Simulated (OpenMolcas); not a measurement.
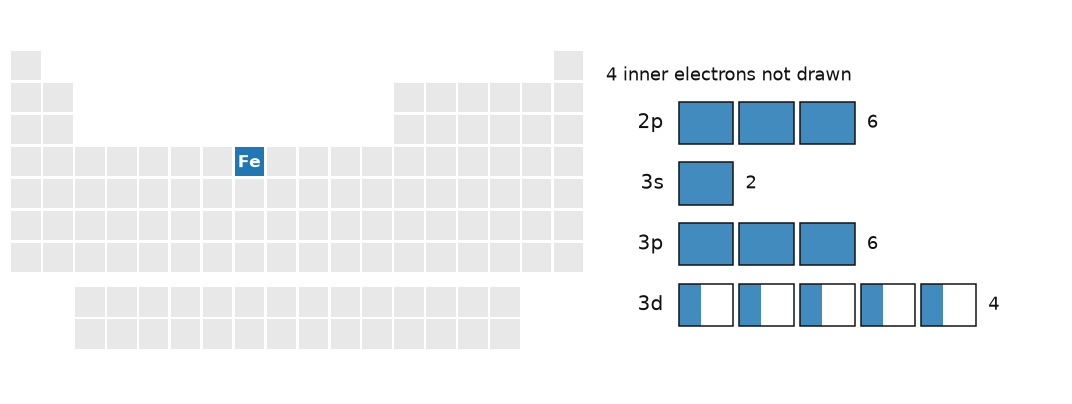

Fig. 1: Left, the place of iron in the periodic table; right, the outer shells of the leading configuration of the lowest level: a box for each of the 2l + 1 orbitals, shaded by the share of the shell that is filled, with the electron count at the right.

# Multiconfigurational calculation for Fe⁴⁺ (part 1 of 2)

Fe⁴⁺, among 6 point charges of −1 e at 2.01 Å, tetragonal octahedron (D4h), axial distortion 1.14, whose field is part of the energies. Computed at this level: state-averaged CASSCF, active space 4 electrons in the shell 3d, basis ANO-RCC-VDZP, DKH2 scalar Hamiltonian, spin-orbit coupling by RASSI with atomic mean-field integrals (OpenMolcas).

Input:
```
&GATEWAY
Coord
1

Fe 0.0 0.0 0.0
Basis=ANO-RCC-VDZP
Group=XYZ
NoMove
AngMom=0.0 0.0 0.0
AMFI
XField
3 Angstrom 0
2.010000 0.000000 0.000000 -1.000000
0.000000 2.010000 0.000000 -1.000000
0.000000 0.000000 2.291400 -1.000000
&SEWARD
&RASSCF
FileOrb=start.orb
Symmetry=1
Spin=5
nActEl=4 0 0
Inactive=3 6
Ras2=5 0
CIRoot=5 5 1
SDav=5
CIMx=300
Iter=120 100
PrWF=0.3
OrbListing=Nothing
MaxOrb=0
>>> COPY $Project.JobIph JOB001
&RASSCF
FileOrb=start.orb
Symmetry=1
Spin=3
nActEl=4 0 0
Inactive=3 6
Ras2=5 0
CIRoot=45 45 1
SDav=45
CIMx=300
Iter=120 100
PrWF=0.3
OrbListing=Nothing
MaxOrb=0
>>> COPY $Project.JobIph JOB002
&RASSCF
FileOrb=start.orb
Symmetry=1
Spin=1
nActEl=4 0 0
Inactive=3 6
Ras2=5 0
CIRoot=50 50 1
SDav=50
CIMx=300
Iter=120 100
PrWF=0.3
OrbListing=Nothing
MaxOrb=0
>>> COPY $Project.JobIph JOB003
&RASSI
NrOfJobIphs=3 5 45 50
1 2 3 4 5
1 2 3 4 5 6 7 8 9 10 11 12 13 14 15 16 17 18 19 20 21 22 23 24 25 26 27
28 29 30 31 32 33 34 35 36 37 38 39 40 41 42 43 44 45
1 2 3 4 5 6 7 8 9 10 11 12 13 14 15 16 17 18 19 20 21 22 23 24 25 26 27
28 29 30 31 32 33 34 35 36 37 38 39 40 41 42 43 44 45 46 47 48 49 50
IphNames
JOB001
JOB002
JOB003
EJob
SpinOrbit
DIPRint=1.0
SOCoupling=1000.0
Subsets=2
Property=9
'ANGMOM' 1 'ANGMOM' 2 'ANGMOM' 3 'MLTPL  1' 1 'MLTPL  1' 2 'MLTPL  1' 3
'AMFI' 1 'AMFI' 2 'AMFI' 3
SOProperty=3
'ANGMOM' 1 'ANGMOM' 2 'ANGMOM' 3
```

The file start.orb holds starting orbitals from an earlier step. A driver script formed the levels outside the program, from RASSI's spin-orbit matrix and the active-space energies, averaged over the components of each term or state.

Launched with:
```bash
OMP_NUM_THREADS=1 MOLCAS_MEM=1689 MOLCAS_PROJECT=a pymolcas a.inp > a.log  # once for each step of the input, in one work folder
```

Output (extracts):
```
--- SEWARD ---
Basis set label: FE.ANO-RCC...5S4P2D1F.

      Electronic valence basis set:
      ------------------
      Associated Effective Charge  26.000000 au
      Associated Actual Charge     26.000000 au
      Nuclear Model: Point charge

      Shell  nPrim  nBasis  Cartesian Spherical Contaminant
         s      21       5        X
         p      15       4        X
         d      10       2                 X
         f       6       1                 X
                  Relativistic Douglas-Kroll-Hess integrals:
                    - DKH order of Hamiltonian: 2
                    - DKH order of Properties : 0
                  Atomic mean-field integrals
--- RASSCF ---
Wave function specifications:
      -----------------------------

      Number of closed shell electrons          18
      Number of electrons in active shells       4
      Max number of holes in RAS1 space          0
      Max nr of electrons in RAS3 space          0
      Number of inactive orbitals                9
      Number of active orbitals                  5
      Number of secondary orbitals              20
      Spin quantum number                      2.0
      State symmetry                             1
Orbital specifications:
      -----------------------

      Symmetry species                           1   2
                                                ag  au
      Frozen orbitals                            0   0
      Inactive orbitals                          3   6
      Active orbitals                            5   0
      RAS1 orbitals                              0   0
      RAS2 orbitals                              5   0
      RAS3 orbitals                              0   0
      Secondary orbitals                         7  13
      Deleted orbitals                           0   0
      Number of basis functions                 15  19
      Number of CSFs                             5
      Number of root(s) required                 5
      Iter CI   SX   CI       RASSCF       Energy    max ROT     max BLB   max BLB  Level Ln srch  Step   QN
          iter iter root      energy       change     param      element    value   shift minimum  type update
 Nr of preliminary CI iterations:   1
      Total energies have been shifted. Add                -1000.00 au
        1   1    7    0  -272.96606493    0.00E+00  -2.33E-01*   4  10 2 -6.52E-01*  0.00   0.00    SX    NO
        2   1    6    0  -273.54046821   -5.74E-01*  2.35E-02    6  12 2  2.38E-01*  0.00   0.00    SX    NO
        3   1    5    0  -273.55623955   -1.58E-02* -2.01E-02    4  10 2 -3.57E-02*  0.00   0.00    SX    NO
        4   1    5    0  -273.55786298   -1.62E-03* -8.41E-03    6  12 2  2.20E-02*  0.00   0.00    SX    NO
        5   1    5    0  -273.55818036   -3.17E-04* -2.69E-03    4  10 2 -9.53E-03*  0.00   0.68    QN   YES
        6   1    4    0  -273.55826757   -8.72E-05* -5.35E-05    5  11 2 -9.24E-05   0.00   1.02    QN   YES
        7   1    3    0  -273.55826760   -2.46E-08* -3.19E-06    6  12 2  5.61E-06   0.00   1.00    QN   YES
        8   1    2    0  -273.55826760   -2.68E-11  -1.06E-06    6  10 1 -1.27E-06   0.00   0.85    QN   YES
      Convergence after  8 iterations
        9   1    2    0  -273.55826760   -1.59E-12  -1.06E-06    4  10 2 -1.08E-07   0.00   0.85    QN   YES
      Natural orbitals and occupation numbers for root  1
      sym 1:   1.000000   1.000000   1.000000   1.000000   0.000000
      Natural orbitals and occupation numbers for root  2
      sym 1:  -0.000000   1.000000   1.000000   1.000000   1.000000
      Natural orbitals and occupation numbers for root  3
      sym 1:   1.000000   1.000000   0.000000   1.000000   1.000000
::    RASSCF root number  1 Total energy:  -1273.56421372
::    RASSCF root number  2 Total energy:  -1273.55950615
::    RASSCF root number  3 Total energy:  -1273.55709751
::    RASSCF root number  4 Total energy:  -1273.55526031
::    RASSCF root number  5 Total energy:  -1273.55526031
--- RASSCF ---
Wave function specifications:
      -----------------------------

      Number of closed shell electrons          18
      Number of electrons in active shells       4
      Max number of holes in RAS1 space          0
      Max nr of electrons in RAS3 space          0
      Number of inactive orbitals                9
      Number of active orbitals                  5
      Number of secondary orbitals              20
      Spin quantum number                      1.0
      State symmetry                             1
Orbital specifications:
      -----------------------

      Symmetry species                           1   2
                                                ag  au
      Frozen orbitals                            0   0
      Inactive orbitals                          3   6
      Active orbitals                            5   0
      RAS1 orbitals                              0   0
      RAS2 orbitals                              5   0
      RAS3 orbitals                              0   0
      Secondary orbitals                         7  13
      Deleted orbitals                           0   0
      Number of basis functions                 15  19
      Number of CSFs                            45
      Number of root(s) required                45
      Iter CI   SX   CI       RASSCF       Energy    max ROT     max BLB   max BLB  Level Ln srch  Step   QN
          iter iter root      energy       change     param      element    value   shift minimum  type update
 Nr of preliminary CI iterations:   1
      Total energies have been shifted. Add                -1000.00 au
        1   1    5    0  -273.37156258    0.00E+00  -1.39E-02    5  12 1 -1.72E-02*  0.00   0.00    SX    NO
        2   1    5    0  -273.37237113   -8.09E-04*  4.27E-03    5  11 2 -1.36E-02*  0.00   0.00    SX    NO
        3   1    5    0  -273.37246885   -9.77E-05*  2.09E-03    5  11 2  5.07E-03*  0.00   0.00    SX    NO
        4   1    4    0  -273.37248807   -1.92E-05* -9.28E-04    5  11 2 -2.37E-03*  0.00   0.00    SX    NO
        5   1    4    0  -273.37249199   -3.92E-06*  2.89E-04    5  11 2  1.06E-03*  0.00   0.69    QN   YES
        6   1    2    0  -273.37249298   -9.99E-07*  2.76E-07    6  10 2  8.91E-07   0.00   1.00    QN   YES
        7   1    2    0  -273.37249298   -3.41E-12  -6.18E-08    6   9 1 -5.04E-08   0.00   1.00    QN   YES
      Convergence after  7 iterations
        8   1    2    0  -273.37249298    2.27E-12  -6.18E-08    6  10 1  1.71E-08   0.00   1.00    QN   YES
      Natural orbitals and occupation numbers for root  1
      sym 1:   0.570187   1.037416   0.280242   1.164137   0.948018
      Natural orbitals and occupation numbers for root  2
      sym 1:   0.570187   1.037416   0.280242   1.164137   0.948018
      Natural orbitals and occupation numbers for root  3
      sym 1:   1.058289   0.850334   0.281115   0.905131   0.905131
::    RASSCF root number  1 Total energy:  -1273.44038368
::    RASSCF root number  2 Total energy:  -1273.44038368
::    RASSCF root number  3 Total energy:  -1273.44007280
::    RASSCF root number  4 Total energy:  -1273.43989721
::    RASSCF root number  5 Total energy:  -1273.43786730
::    RASSCF root number  6 Total energy:  -1273.43671740
::    RASSCF root number  7 Total energy:  -1273.43671740
::    RASSCF root number  8 Total energy:  -1273.43657853
::    RASSCF root number  9 Total energy:  -1273.43591465
::    RASSCF root number 10 Total energy:  -1273.43403726
::    RASSCF root number 11 Total energy:  -1273.43403726
::    RASSCF root number 12 Total energy:  -1273.42402534
::    RASSCF root number 13 Total energy:  -1273.42402534
::    RASSCF root number 14 Total energy:  -1273.42381196
::    RASSCF root number 15 Total energy:  -1273.42077709
::    RASSCF root number 16 Total energy:  -1273.41954221
::    RASSCF root number 17 Total energy:  -1273.41931550
::    RASSCF root number 18 Total energy:  -1273.41931550
::    RASSCF root number 19 Total energy:  -1273.41674059
::    RASSCF root number 20 Total energy:  -1273.41607352
::    RASSCF root number 21 Total energy:  -1273.41607352
::    RASSCF root number 22 Total energy:  -1273.40796192
::    RASSCF root number 23 Total energy:  -1273.40626635
::    RASSCF root number 24 Total energy:  -1273.40600657
::    RASSCF root number 25 Total energy:  -1273.40600657
::    RASSCF root number 26 Total energy:  -1273.40568857
::    RASSCF root number 27 Total energy:  -1273.40526018
::    RASSCF root number 28 Total energy:  -1273.40246864
::    RASSCF root number 29 Total energy:  -1273.40246864
::    RASSCF root number 30 Total energy:  -1273.40206243
--- RASSCF ---
Wave function specifications:
      -----------------------------

      Number of closed shell electrons          18
      Number of electrons in active shells       4
      Max number of holes in RAS1 space          0
      Max nr of electrons in RAS3 space          0
      Number of inactive orbitals                9
      Number of active orbitals                  5
      Number of secondary orbitals              20
      Spin quantum number                      0.0
      State symmetry                             1
Orbital specifications:
      -----------------------

      Symmetry species                           1   2
                                                ag  au
      Frozen orbitals                            0   0
      Inactive orbitals                          3   6
      Active orbitals                            5   0
      RAS1 orbitals                              0   0
      RAS2 orbitals                              5   0
      RAS3 orbitals                              0   0
      Secondary orbitals                         7  13
      Deleted orbitals                           0   0
      Number of basis functions                 15  19
      Number of CSFs                            50
      Number of root(s) required                50
      Iter CI   SX   CI       RASSCF       Energy    max ROT     max BLB   max BLB  Level Ln srch  Step   QN
          iter iter root      energy       change     param      element    value   shift minimum  type update
 Nr of preliminary CI iterations:   1
      Total energies have been shifted. Add                -1000.00 au
        1   1    5    0  -273.28007785    0.00E+00   4.92E-03    6  15 1  6.49E-03*  0.00   0.00    SX    NO
        2   1    5    0  -273.28028857   -2.11E-04*  1.45E-03    5  11 2 -6.97E-03*  0.00   0.00    SX    NO
        3   1    5    0  -273.28031313   -2.46E-05*  7.13E-04    5  11 2  2.52E-03*  0.00   0.00    SX    NO
        4   1    4    0  -273.28031786   -4.74E-06*  3.12E-04    5  11 2 -1.18E-03*  0.00   0.00    SX    NO
        5   1    4    0  -273.28031881   -9.45E-07*  9.68E-05    5  11 2  5.22E-04*  0.00   0.69    QN   YES
        6   1    2    0  -273.28031904   -2.35E-07* -7.42E-08    1  12 2 -2.41E-07   0.00   1.00    QN   YES
        7   1    1    0  -273.28031904    6.82E-13   7.43E-12    4   9 2  2.62E-08   0.00   0.04    QN   YES
      Convergence after  7 iterations
        8   1    1    0  -273.28031904    2.05E-12   7.43E-12    4   9 2  2.62E-08   0.00   0.04    QN   YES
      Natural orbitals and occupation numbers for root  1
      sym 1:   0.223660   1.161863   0.577466   1.161863   0.875148
      Natural orbitals and occupation numbers for root  2
      sym 1:   0.155183   1.077073   0.621861   1.228896   0.916987
      Natural orbitals and occupation numbers for root  3
      sym 1:   0.155183   1.228896   0.621861   1.077073   0.916987
::    RASSCF root number  1 Total energy:  -1273.38159596
::    RASSCF root number  2 Total energy:  -1273.38131377
::    RASSCF root number  3 Total energy:  -1273.38131377
::    RASSCF root number  4 Total energy:  -1273.38096124
::    RASSCF root number  5 Total energy:  -1273.37673207
::    RASSCF root number  6 Total energy:  -1273.37611054
::    RASSCF root number  7 Total energy:  -1273.37611054
::    RASSCF root number  8 Total energy:  -1273.37561061
::    RASSCF root number  9 Total energy:  -1273.37559476
::    RASSCF root number 10 Total energy:  -1273.37536471
::    RASSCF root number 11 Total energy:  -1273.37509079
::    RASSCF root number 12 Total energy:  -1273.37393262
::    RASSCF root number 13 Total energy:  -1273.37393262
::    RASSCF root number 14 Total energy:  -1273.36952855
::    RASSCF root number 15 Total energy:  -1273.36952855
::    RASSCF root number 16 Total energy:  -1273.36927453
::    RASSCF root number 17 Total energy:  -1273.36707493
::    RASSCF root number 18 Total energy:  -1273.36503686
::    RASSCF root number 19 Total energy:  -1273.36445500
::    RASSCF root number 20 Total energy:  -1273.36285510
::    RASSCF root number 21 Total energy:  -1273.36285510
::    RASSCF root number 22 Total energy:  -1273.36149689
::    RASSCF root number 23 Total energy:  -1273.33491217
::    RASSCF root number 24 Total energy:  -1273.32343957
::    RASSCF root number 25 Total energy:  -1273.32083576
::    RASSCF root number 26 Total energy:  -1273.31870310
::    RASSCF root number 27 Total energy:  -1273.31870310
::    RASSCF root number 28 Total energy:  -1273.31559928
::    RASSCF root number 29 Total energy:  -1273.28532895
::    RASSCF root number 30 Total energy:  -1273.28439007
```

(Continued in part 2.) Outcome of the run: converged.

The OpenMolcas run behind this took 19 s of wall time on one thread of Arm Neoverse V2. The host was shared with other jobs.
